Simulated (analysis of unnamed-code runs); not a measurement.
# Gap states of Te_S in a monolayer of MgPS₃

Te on an S site (Te_S) in a single layer of MgPS₃, cut from the C2/m crystal, in a cell of 40 atoms before the defect (PBE). Dots mark filled levels, two electrons each.

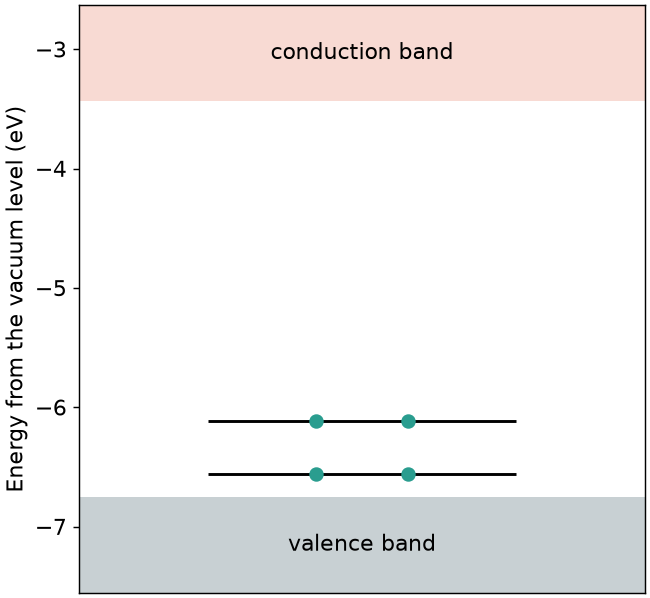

The host's gap runs from 6.75 to 3.43 eV below the vacuum, so it is 3.32 eV wide. PBE makes the gap too small as a rule. More than 0.15 eV from its edges the defect has two filled levels, 0.19 eV and 0.63 eV above the valence edge, and no empty one. The neutral defect costs 0.99 eV if S and Te are exchanged with the pure elements, which is one end of the range of conditions. The layer was cut from the bulk crystal; whether it can stand alone isn't tested. These are one-particle levels of the neutral defect at the zone centre; they show where charge could go, not at which Fermi level the charge changes.

Unless a measurement is named, the values are calculated.

Wall times in the study that this comes from, which may hold more runs than are used here (PBE, cutoff 420 eV), all on 4 threads of Arm Neoverse V2, shared host:

| run | formula | atoms | k-mesh | wall time |
| --- | --- | --- | --- | --- |
| cell relaxation | MgPS3 | 10 | 6×6×1 | 35 s |
| SCF | MgPS3 | 40 | 1×1×1 | 5.8 s |
| relaxation of atoms | MgPS3 | 40 | 1×1×1 | 21 s |
| SCF and bands | MgPS3 | 10 | 2×2×1 | 14 s |
| relaxation of atoms | Mg8TeP8S23 | 40 | 1×1×1 | 32 s |
| SCF and DOS | Mg8TeP8S23 | 40 | 1×1×1 | 29 s |
